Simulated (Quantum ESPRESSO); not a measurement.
# Neighbours in MnSe, shell by shell

MnSe, cubic, space group F4̄3m (No. 216), a = 5.848 Å. The picture shows the structure after relaxing cell and atoms with PBE with D3(BJ) dispersion in Quantum ESPRESSO.

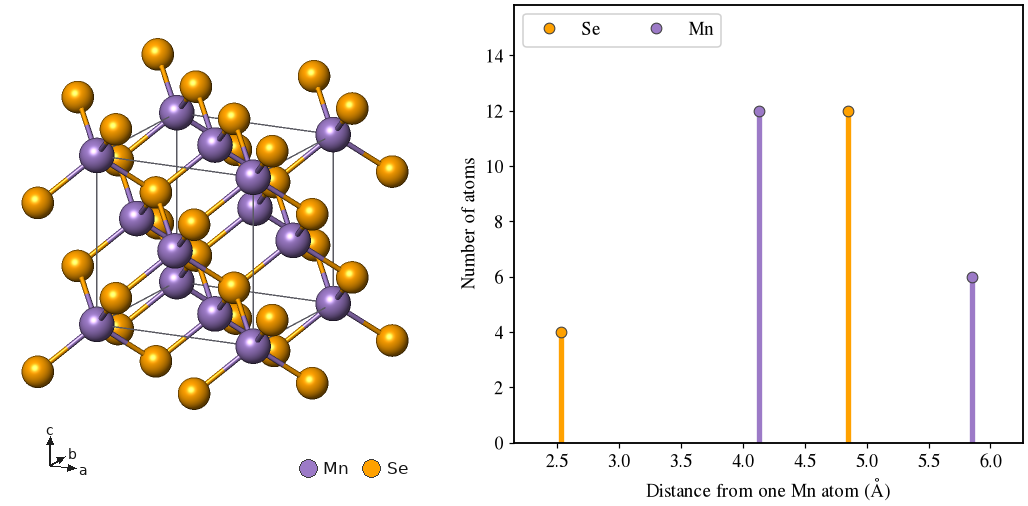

Counting outward from one Mn, the atoms come in shells: 4 Se at 2.53 Å, 12 Mn at 4.13 Å, 12 Se at 4.85 Å and 6 Mn at 5.85 Å. These are the distances at which a pair distribution function of the crystal peaks. The nearest other Mn atoms lie 4.13 Å away, 1.63 times as far as the first shell.

```
distance (Å)  element  atoms
       2.532       Se      4
       4.135       Mn     12
       4.849       Se     12
       5.848       Mn      6
```

Run time: 96 s on 4 MPI ranks of Arm Neoverse V1, shared host (Quantum ESPRESSO's pw.x, cell relaxation, PBE+D3(BJ), spin-polarised, MnSe, 2 atoms, k-mesh 10×10×10, cutoff 612.3 eV).

[This study's Quantum ESPRESSO runs used version 7.5.]
